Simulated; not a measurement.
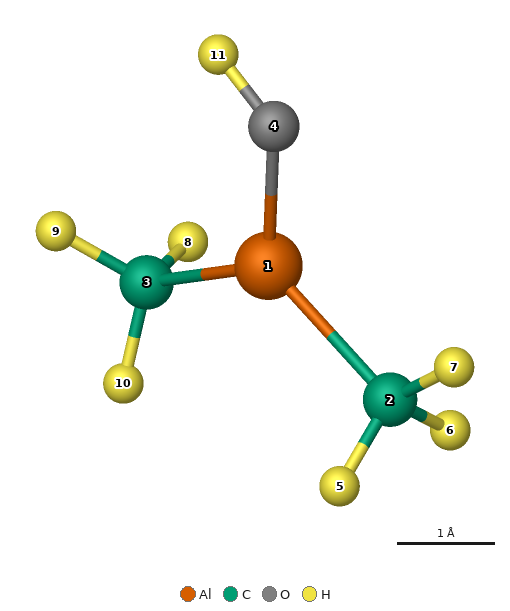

Figure 1. The structure (ball-and-stick view, seen at a tilt; atoms are numbered from 1 in the order of the input). Sticks mark near contacts.

## C$_{2}$H$_{7}$AlO: single-point calculation

- system: C$_{2}$H$_{7}$AlO
- method: RKS PBE-D4/def2-TZVPP

The geometry comes from this level: PBE0-D4/def2-TZVP.

Log:
```
Functional definition: PBE
  name "PBE"
  cite "Perdew, Burke & Ernzerhof, Phys. Rev. Lett. 77, 3865 (1996) doi:10.1103/PhysRevLett.77.3865"
  parent pbe
  parameter kappa = 0.804
  parameter beta = 0.06672455060314922
  exchange = pbe_x(kappa = kappa, mu = beta*pi^2/3)
  correlation = pbe_c(beta = beta)
1193 factors; their error is unknown
mean field evaluation 1: about -10802.7732 eV, gradient 1.1e2 eV
mean field evaluation 2: about -10740.5644 eV, gradient 1.8e2 eV
mean field evaluation 4: about -10826.6516 eV, gradient 1.4e1 eV
mean field evaluation 8: about -10827.1409 eV, gradient 6.2e-2 eV
mean field evaluation 16: about -10827.1235 eV, gradient 4.8e-5 eV
mean field -10827.12350732 eV, -397.8894500060 hartree, gradient 4.8e-5 eV, S^2 0.000000; 0 other end points of the search recorded, 0 dependent functions left out
reference -10827.12355503 eV, -397.8894517595 hartree; 20, 20 occupied and 213, 213 virtual orbitals, 1193 factors
Total energy: -10827.28820650 eV, -397.8955025895 hartree
```

This output came from the following input.

Input:
```yaml
crystal:
  periodic: [false, false, false]
  atoms:
    - {symbol: Al, position_ang: [-0.627098, 0.639963, -0.442270]}
    - {symbol: C, position_ang: [-0.030480, -0.304973, -2.034335]}
    - {symbol: C, position_ang: [-1.986161, -0.035058, 0.788172]}
    - {symbol: O, position_ang: [0.100345, 2.156078, -0.161290]}
    - {symbol: H, position_ang: [0.458544, -1.249395, -1.772873]}
    - {symbol: H, position_ang: [-0.872971, -0.563844, -2.683925]}
    - {symbol: H, position_ang: [0.677340, 0.287399, -2.618330]}
    - {symbol: H, position_ang: [-2.975118, 0.352903, 0.518708]}
    - {symbol: H, position_ang: [-1.801141, 0.263720, 1.823884]}
    - {symbol: H, position_ang: [-2.056725, -1.126140, 0.760339]}
    - {symbol: H, position_ang: [-0.114946, 2.703452, 0.591663]}
basis:
  gaussian: {orbitals: def2-TZVPP}
hamiltonian: {xc: pbe, dispersion: d4}
```

Launch command:
```bash
dft run in.yaml --threads 8 --pin off --events-out ev --progress --plain --max-ram 19148MiB
```

Key numbers:

```json
{"quantity": "outcome", "value": "converged"}
{"quantity": "total energy", "value": "−10827.2882 eV"}
{"quantity": "mean-field energy", "value": "−10827.1236 eV"}
{"quantity": "dispersion energy", "value": "−0.1647 eV"}
{"quantity": "SCF solution under orbital rotations", "value": "stable"}
{"quantity": "hardware", "value": "8 threads of Arm Neoverse V1, 23 GiB of memory available, shared host"}
{"quantity": "wall time", "value": "0.85 s (CPU time 5.3 s)"}
{"quantity": "peak memory", "value": "0.73 GiB"}
```
